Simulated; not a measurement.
## TaN: single-point calculation (part 1 of 2)

System: TaN (slab, 16 atoms in the cell).
Method: DFT, PBE, dispersion d3bj, plane waves, PAW, no spin polarisation.

The structure derives from an entry of the Crystallography Open Database. Figures and captions count atoms from 1; the log counts them from 0 in places.

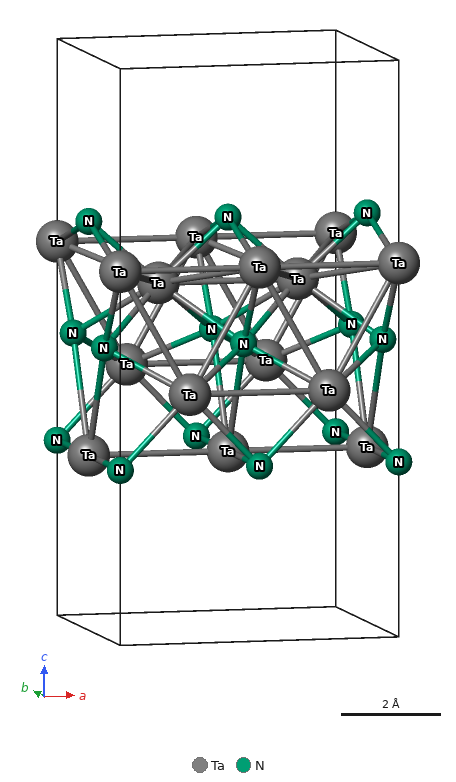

Fig. 1: The structure (ball-and-stick view of the cell of the calculation, with the vacuum cut short, seen slightly off an axis). An atom can appear more than once, as a periodic image.

**Input**
```yaml
crystal:
  lattice:
    - [5.8233577979, 0.0, 0.0]
    - [0.0, 5.2151409708, 0.0]
    - [0.0, 0.0, 21.516444565]
  atoms:
    - { symbol: Ta, position: [0.0, 0.5, 0.3950466804] }
    - { symbol: Ta, position: [0.5, 0.5, 0.3950466804] }
    - { symbol: "N", position: [0.0, 0.0, 0.3950466804] }
    - { symbol: "N", position: [0.5, 0.0, 0.3950466804] }
    - { symbol: Ta, position: [0.25, 0.0, 0.4650155601] }
    - { symbol: Ta, position: [0.75, 0.0, 0.4650155601] }
    - { symbol: "N", position: [0.0, 0.2527834244, 0.5040928513] }
    - { symbol: "N", position: [0.5, 0.2527834244, 0.5040928513] }
    - { symbol: "N", position: [0.0, 0.7472165756, 0.5040928513] }
    - { symbol: "N", position: [0.5, 0.7472165756, 0.5040928513] }
    - { symbol: Ta, position: [0.25, 0.5, 0.556774807] }
    - { symbol: Ta, position: [0.75, 0.5, 0.556774807] }
    - { symbol: Ta, position: [0.0, 0.0, 0.5838232151] }
    - { symbol: Ta, position: [0.5, 0.0, 0.5838232151] }
    - { symbol: "N", position: [0.0, 0.5, 0.6171202567] }
    - { symbol: "N", position: [0.5, 0.5, 0.6171202567] }
basis:
  ecutwfc: 420
kpoints:
  mp_grid: { grid: [5, 6, 1] }
hamiltonian:
  xc: pbe
  dispersion: d3bj
scf:
  occupations: { method: methfessel_paxton, width: 0.025 }
  initial_density: { chi_scale: 0.3 }
output:
  forces: true
  eigenvalues: true
efield:
  axis: 3
  dipole_correction: true
  ramp_width: 0.04
```

Command:
```bash
dft run input.yaml --threads 2 --pin off --max-ram 5120MiB --backend cpu --events-out ev --progress --plain --runs-dir out
```

**The program's output**
```
Engine: dft, x86_64-unknown-linux-gnu
Pseudopotentials: kind: paw
Pseudopotential: Ta, paw, valence charge 13, recommended cutoff 420 eV (normal), Ta.paw
Pseudopotential: N, paw, valence charge 5, recommended cutoff 420 eV (normal), N.paw
Functional definition: PBE
  parameter kappa = 0.804
  parameter beta = 0.06672455060314922
  exchange = pbe_x(kappa = kappa, mu = beta*pi^2/3)
  correlation = pbe_c(beta = beta)
Crystal: 16 atoms, lattice volume = 653.446 Å³
Basis set: ecut = 420 eV, 12749 PW (Γ), exchange–correlation on 80×72×288 points (8 copies of the dense FFT grid, shifted against one another)
Bands: 88, of which v1, the nominal top of the filled ones, is band 72 counted from 1 (71 counted from 0)
Symmetry: 8 space group operations
Space group: Pmm2 (ITA 25), of the structure as read, at distance tolerance 8.7e-5 Å
k-points: 12 of 30
Non-local potential: Ta, projectors of the file, l = 0: 3, l = 1: 2, l = 2: 2, l = 3: 1
Non-local potential: N, projectors of the file, l = 0: 2, l = 1: 2, l = 2: 1
PAW form: soft (Blöchl's): semilocal exchange-correlation on the pseudo side does not see the compensation charge
PAW one-centre angular grid: Ta, 590 points (default); XC on 64 Gauss nodes
PAW one-centre angular grid: N, 110 points (default); XC on 64 Gauss nodes
Initial density: superposition of atomic densities (chi_scale 0.3, normalization cell, long waves kept (reshape's long-wave potential 0.87 eV rms))
Initial wavefunctions: pseudopotential atomic-orbital guess
Functional: x = pbe(κ = 0.804, μ = 0.2195149727645171), c = pbe(β = 0.06672455060314922)
SCF iter   1: F=—  HF=-82628.119483 eV  |F-HF|=—  |Δ(HF+E_count)|=         —  Δρ=2.27e-1  dr2=1.00e3  ethr=3.10e-3  p=-0.862 e·Å  D=-2.39e-1 V/Å  ΔV_dip=5.14 eV  dr2_dipole=9.06e1  V_vac-E_F(+/−)=9.59/4.46 eV  ⟨swp⟩=11.2  Hψ=5752  notcnv=0  defer=19
efield: sawtooth ramp at fractional position 0.9861 (placed from the atoms, in the widest stretch of the axis that holds none; the zero of the levels goes with the place), width 0.0400; the density the first Hamiltonian is built on has a dipole p = -0.862 e·Å; the dipole correction subtracts the counter field D = -2.39e-1 V/Å, which shifts the + side's vacuum level by +5.14 eV against the − side's; the planar-averaged density in the ramp window peaks in size at 3.0e-6 e/Å³
preconditioner: auto → LDOS  [insulator: Δε(μ)=0.034 eV  Ē_g=6.504 eV  σ=0.025 eV  W_gap=0.78  n_scr=98 (ndim 8)  ℏωp=13.0 eV  f_vac=0.616  D(μ)=7.26/eV (n_scr^D=32)  ε∞_Penn≈5.0  β→1.0]
SCF iter   2: F=—  HF=-82712.816326 eV  |F-HF|=—  |Δ(HF+E_count)|=    8.47e1  S|Δr|=    0.00e0  Δρ=2.41e-1  dr2=6.18e2  ethr=3.10e-3  p=0.478 e·Å  D=1.32e-1 V/Å  ΔV_dip=-2.85 eV  dr2_dipole=7.85e0  V_vac-E_F(+/−)=3.39/6.23 eV  ⟨swp⟩=11.2  Hψ=5671  notcnv=0  defer=123
SCF iter   3: F=—  HF=-82578.121632 eV  |F-HF|=—  |Δ(HF+E_count)|=    1.35e2  S|Δr|=    0.00e0  Δρ=9.76e-2  dr2=3.01e2  ethr=3.10e-3  p=0.360 e·Å  D=9.98e-2 V/Å  ΔV_dip=-2.15 eV  dr2_dipole=6.14e1  V_vac-E_F(+/−)=3.35/5.50 eV  ⟨swp⟩=7.5  Hψ=3370  notcnv=0  defer=118
SCF iter   4: F=—  HF=-82540.929357 eV  |F-HF|=—  |Δ(HF+E_count)|=    3.72e1  S|Δr|=    0.00e0  Δρ=4.91e-2  dr2=6.51e1  ethr=3.10e-3  p=-0.376 e·Å  D=-1.04e-1 V/Å  ΔV_dip=2.24 eV  dr2_dipole=8.33e0  V_vac-E_F(+/−)=5.31/3.07 eV  ⟨swp⟩=5.7  Hψ=2591  notcnv=0  defer=101
SCF iter   5: F=—  HF=-82540.309685 eV  |F-HF|=—  |Δ(HF+E_count)|=   6.20e-1  S|Δr|=    0.00e0  Δρ=5.95e-2  dr2=1.76e2  ethr=3.10e-3  p=-0.317 e·Å  D=-8.77e-2 V/Å  ΔV_dip=1.89 eV  dr2_dipole=4.22e1  V_vac-E_F(+/−)=6.17/4.28 eV  ⟨swp⟩=6.5  Hψ=3372  notcnv=0  defer=105  recentre
SCF iter   6: F=—  HF=-82536.078762 eV  |F-HF|=—  |Δ(HF+E_count)|=    4.23e0  S|Δr|=    0.00e0  Δρ=3.09e-2  dr2=3.10e1  ethr=3.10e-3  p=-0.189 e·Å  D=-5.23e-2 V/Å  ΔV_dip=1.13 eV  dr2_dipole=5.24e0  V_vac-E_F(+/−)=5.00/3.88 eV  ⟨swp⟩=5.2  Hψ=2457  notcnv=0  defer=106
SCF iter   7: F=—  HF=-82533.477227 eV  |F-HF|=—  |Δ(HF+E_count)|=    2.60e0  S|Δr|=    0.00e0  Δρ=9.72e-3  dr2=1.40e0  ethr=3.10e-3  p=-0.103 e·Å  D=-2.86e-2 V/Å  ΔV_dip=0.61 eV  dr2_dipole=5.51e-2  V_vac-E_F(+/−)=4.97/4.35 eV  ⟨swp⟩=4.8  Hψ=2132  notcnv=0  defer=89
SCF iter   8: F=—  HF=-82533.322922 eV  |F-HF|=—  |Δ(HF+E_count)|=   1.54e-1  S|Δr|=    0.00e0  Δρ=7.06e-3  dr2=1.02e0  ethr=9.74e-4  p=0.005 e·Å  D=1.49e-3 V/Å  ΔV_dip=-0.03 eV  dr2_dipole=1.37e-1  V_vac-E_F(+/−)=4.81/4.84 eV  ⟨swp⟩=4.5  Hψ=2290  notcnv=0  defer=90
SCF iter   9: F=—  HF=-82533.276288 eV  |F-HF|=—  |Δ(HF+E_count)|=   4.66e-2  S|Δr|=    0.00e0  Δρ=2.95e-3  dr2=1.24e-1  ethr=7.09e-4  p=0.009 e·Å  D=2.58e-3 V/Å  ΔV_dip=-0.06 eV  dr2_dipole=1.25e-2  V_vac-E_F(+/−)=4.76/4.81 eV  ⟨swp⟩=2.3  Hψ=1294  notcnv=0  defer=95
SCF iter  10: F=—  HF=-82533.274513 eV  |F-HF|=—  |Δ(HF+E_count)|=   1.78e-3  S|Δr|=    0.00e0  Δρ=1.42e-3  dr2=9.41e-2  ethr=8.63e-5  p=0.001 e·Å  D=3.70e-4 V/Å  ΔV_dip=-0.01 eV  dr2_dipole=2.64e-2  V_vac-E_F(+/−)=4.73/4.74 eV  ⟨swp⟩=4.3  Hψ=1887  notcnv=0  defer=95
SCF iter  11: F=—  HF=-82533.277995 eV  |F-HF|=—  |Δ(HF+E_count)|=   3.48e-3  S|Δr|=    0.00e0  Δρ=1.32e-3  dr2=7.71e-2  ethr=6.53e-5  p=0.001 e·Å  D=1.67e-4 V/Å  ΔV_dip=-0.00 eV  dr2_dipole=1.80e-2  V_vac-E_F(+/−)=4.71/4.71 eV  ⟨swp⟩=2.0  Hψ=1241  notcnv=0  defer=95
SCF iter  12: F=—  HF=-82533.276476 eV  |F-HF|=—  |Δ(HF+E_count)|=   1.52e-3  S|Δr|=    0.00e0  Δρ=5.36e-4  dr2=4.43e-3  ethr=5.35e-5  p=-0.001 e·Å  D=-2.55e-4 V/Å  ΔV_dip=0.01 eV  dr2_dipole=1.29e-3  V_vac-E_F(+/−)=4.70/4.70 eV  ⟨swp⟩=1.2  Hψ=1003  notcnv=0  defer=95
SCF iter  13: F=—  HF=-82533.276576 eV  |F-HF|=—  |Δ(HF+E_count)|=   9.99e-5  S|Δr|=    0.00e0  Δρ=3.01e-4  dr2=4.40e-3  ethr=3.08e-6  p=0.005 e·Å  D=1.48e-3 V/Å  ΔV_dip=-0.03 eV  dr2_dipole=1.70e-3  V_vac-E_F(+/−)=4.68/4.71 eV  ⟨swp⟩=2.2  Hψ=1511  notcnv=0  defer=95
SCF iter  14: F=—  HF=-82533.276797 eV  |F-HF|=—  |Δ(HF+E_count)|=   2.22e-4  S|Δr|=    0.00e0  Δρ=1.38e-4  dr2=1.34e-4  ethr=3.06e-6  p=0.008 e·Å  D=2.27e-3 V/Å  ΔV_dip=-0.05 eV  dr2_dipole=1.29e-5  V_vac-E_F(+/−)=4.67/4.72 eV  ⟨swp⟩=1.0  Hψ=961  notcnv=0  defer=95
SCF iter  15: F=—  HF=-82533.276972 eV  |F-HF|=—  |Δ(HF+E_count)|=   1.75e-4  S|Δr|=    0.00e0  Δρ=8.01e-5  dr2=1.14e-4  ethr=9.33e-8  p=0.009 e·Å  D=2.54e-3 V/Å  ΔV_dip=-0.05 eV  dr2_dipole=2.60e-5  V_vac-E_F(+/−)=4.66/4.72 eV  ⟨swp⟩=2.4  Hψ=1411  notcnv=0  defer=95
SCF iter  16: F=—  HF=-82533.277010 eV  |F-HF|=—  |Δ(HF+E_count)|=   3.80e-5  S|Δr|=    0.00e0  Δρ=5.06e-5  dr2=1.96e-5  ethr=7.91e-8  p=0.009 e·Å  D=2.56e-3 V/Å  ΔV_dip=-0.06 eV  dr2_dipole=3.02e-7  V_vac-E_F(+/−)=4.66/4.72 eV  ⟨swp⟩=2.0  Hψ=1142  notcnv=0  defer=95
SCF iter  17: F=—  HF=-82533.277377 eV  |F-HF|=—  |Δ(HF+E_count)|=   3.67e-4  S|Δr|=    0.00e0  Δρ=2.49e-5  dr2=5.70e-6  ethr=1.36e-8  p=0.009 e·Å  D=2.57e-3 V/Å  ΔV_dip=-0.06 eV  dr2_dipole=4.10e-8  V_vac-E_F(+/−)=4.66/4.72 eV  ⟨swp⟩=2.2  Hψ=1418  notcnv=0  defer=95
SCF iter  18: F=—  HF=-82533.277382 eV  |F-HF|=—  |Δ(HF+E_count)|=   4.83e-6  S|Δr|=    0.00e0  Δρ=1.17e-5  dr2=1.72e-6  ethr=3.96e-9  p=0.009 e·Å  D=2.58e-3 V/Å  ΔV_dip=-0.06 eV  dr2_dipole=6.18e-9  V_vac-E_F(+/−)=4.66/4.72 eV  ⟨swp⟩=2.1  Hψ=1217  notcnv=0  defer=95
SCF iter  19: F=—  HF=-82533.277382 eV  |F-HF|=—  |Δ(HF+E_count)|=   1.74e-8  S|Δr|=    0.00e0  Δρ=6.97e-6  dr2=8.23e-7  ethr=1.20e-9  p=0.009 e·Å  D=2.58e-3 V/Å  ΔV_dip=-0.06 eV  dr2_dipole=1.40e-7  V_vac-E_F(+/−)=4.66/4.72 eV  ⟨swp⟩=2.0  Hψ=1323  notcnv=0  defer=95
SCF iter  20: F=—  HF=-82533.277382 eV  |F-HF|=—  |Δ(HF+E_count)|=   3.88e-7  S|Δr|=    0.00e0  Δρ=3.78e-6  dr2=1.59e-7  ethr=5.72e-10  p=0.009 e·Å  D=2.59e-3 V/Å  ΔV_dip=-0.06 eV  dr2_dipole=2.24e-8  V_vac-E_F(+/−)=4.66/4.72 eV  ⟨swp⟩=2.0  Hψ=1062  notcnv=0  defer=95
SCF iter  21: F=-82533.277382 eV  HF=-82533.277382 eV  |F-HF|=1.12e-7  |Δ(HF+E_count)|=   3.12e-7  S|Δr|=    0.00e0  Δρ=1.50e-6  dr2=1.84e-8  ethr=6.94e-11  p=0.009 e·Å  D=2.60e-3 V/Å  ΔV_dip=-0.06 eV  dr2_dipole=1.34e-9  V_vac-E_F(+/−)=4.66/4.72 eV  ⟨swp⟩=21.7  Hψ=6638  notcnv=0
SCF 1 converged in 21 iterations: F = -82533.277382 eV  dr2 = 1.84e-8
  greatest PAW one-centre occupation: 0.999 electrons in one spin orbital (limit 2), on the Ta atom at site 11 (counted from 0), in its partial waves of l = 0
```

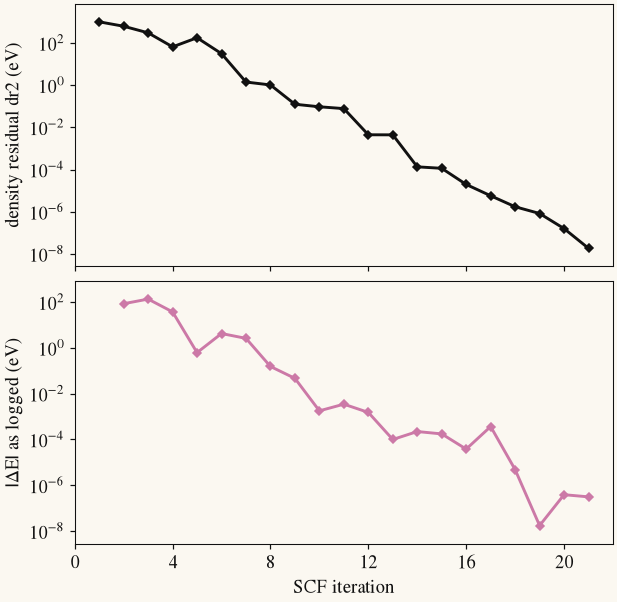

Fig. 2: Convergence of the self-consistent field: density residual dr2 and size of the energy change against the SCF iteration. The residual comes down, with one marked jump up, by a factor of about 2.5, at step 5.

```
SCF converged after 21 iterations
Stability not checked: this state was not tested for a lower state beside it, because cold or Methfessel-Paxton smearing, or corrected tetrahedra, fill the levels in a way that the test cannot read (fill_not_monotonic; see scf.lower_state_search)
Free energy (F): -82533.277382 eV
Harris-Foulkes:  -82533.277382 eV  (|F-HF|=1.12e-7)
Internal energy: -82533.274166 eV  (E = F + TS)
E sigma→0 (E₀):  -82533.276578 eV
Entropy (-TS):   -0.003217 eV (-0.201 meV/atom)
Fermi energy:    1.910157 eV
Dipole field:    D = 0.002575 V/Å  (p = 0.009299 e·Å, saw-weighted, corrected)
Work function:   Φ+ = 4.6612 eV   Φ− = 4.7166 eV
Levels:          The Fermi level and band energies are counted from a zero that moves with the ramp; work functions are not
```

Cost: a run of the calculation behind this (16 atoms in its input) needed 1.9 min on 2 threads of Intel Xeon at 2.5 GHz (Skylake/Cascade Lake), with a peak memory of 1.2 GiB. The host was shared, so the time is rough. The program was a development build.
